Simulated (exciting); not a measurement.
Ba2ZrO4, space group I4/mmm, Zr L₃ edge of atom 3, with 4 O at 2.10 Å and 2 O at 2.34 Å (distorted octahedral, site symmetry 4/mmm); the tensor is averaged over the atoms equivalent by symmetry. Method: exciting, all-electron LAPW+lo, LDA, exchange and screened direct term (singlet BSE), 2×2×3 shifted k points, 70 conduction bands, |G+q| up to 3 bohr⁻¹ (2 in the exchange term), full RPA screening with nempty = 103, Lorentzian half width 0.79 eV.

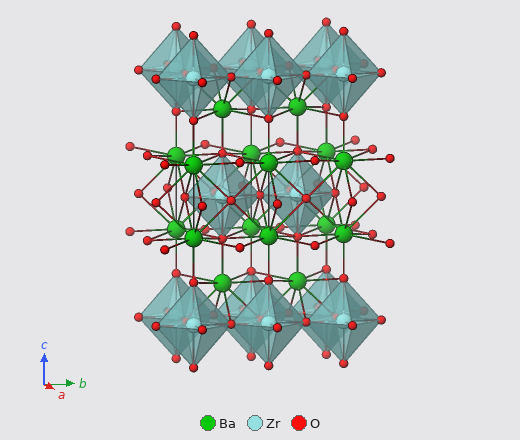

The structure (barium green, zirconium light teal, oxygen red). 1×2×1 conventional cells are drawn. Some periodic images of atoms are drawn too.

```xyz
7
Lattice="-2.1023 2.1023 6.7935 2.1023 -2.1023 6.7935 2.1023 2.1023 -6.7935" Properties=species:S:1:pos:R:3 pbc="T T T"
Ba    0.0000    0.0000    8.7989
Ba    0.0000    0.0000    4.7881
Zr    0.0000    0.0000    0.0000
O     2.1023    0.0000    0.0000
O     0.0000    2.1023    0.0000
O     0.0000    0.0000   11.2500
O     0.0000    0.0000    2.3370
```

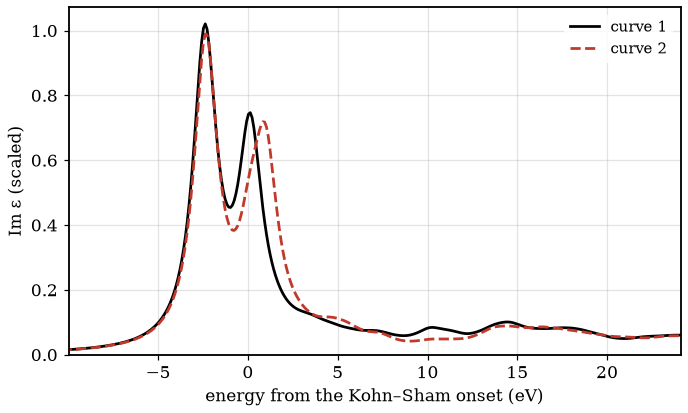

Energy from the Kohn–Sham onset, core level to the lowest empty state found on the meshes used; scaled to the maximum of the polarisation mean.

The curves are the diagonal elements of Im ε for ε ∥ c and ⊥ c. Which is which?

Curve 1: ε ∥ c, maxima -2.4 eV (1.02), 0.1 eV (0.75) and 14.5 eV (0.10). Curve 2: ε ⊥ c, maxima -2.4 eV (0.99) and 0.8 eV (0.72).

Wall times in the study that this comes from, which may hold more runs than are used here (exciting, LDA, LAPW, Ba2ZrO4, 7 atoms), on shared hosts:

| run | k-mesh | empty bands | hardware | runs | wall time |
| --- | --- | --- | --- | --- | --- |
| SCF | 3×3×4 | – | 4 MPI ranks of Arm Neoverse N1 | 2 | 4.2 to 4.3 min each |
| core-level BSE | 2×2×3 | 70 | 4 MPI ranks of Arm Neoverse N1 | 1 | 28 min |
| independent-particle core spectrum, from stored matrix elements | 2×2×3 | 70 | 4 threads of Arm Neoverse N1 | 1 | 3 s |
| core-level BSE without the direct term, from stored matrix elements | 2×2×3 | 70 | 4 threads of Arm Neoverse N1 | 1 | 32 s |
| core-level BSE (altered settings) | 2×2×3 | 70 | 4 MPI ranks of Arm Neoverse N1 | 1 | 22 min |
| SCF (altered settings) | 3×3×4 | – | 4 MPI ranks of Arm Neoverse N1 | 1 | 4.2 min |
| core-level BSE (altered settings) | 1×1×2 | 70 | 2 MPI ranks × 2 threads of Arm Neoverse N1 | 1 | 3.5 min |

Each time is that of one step. Some steps read the files of earlier runs, which need not all be listed here.

[Banner, clock and machine lines of the logs are left out without a mark of their own.]

[Logs are printed without paths, hosts, clocks, repeated set-up lines and the standing remarks that a program may print on its own settings, such as how far it seeks lower states.]

[Hosts, paths, dates, database ids (printed as entryN), source tags and the programs' standing remarks are cut or masked in the printed files.]
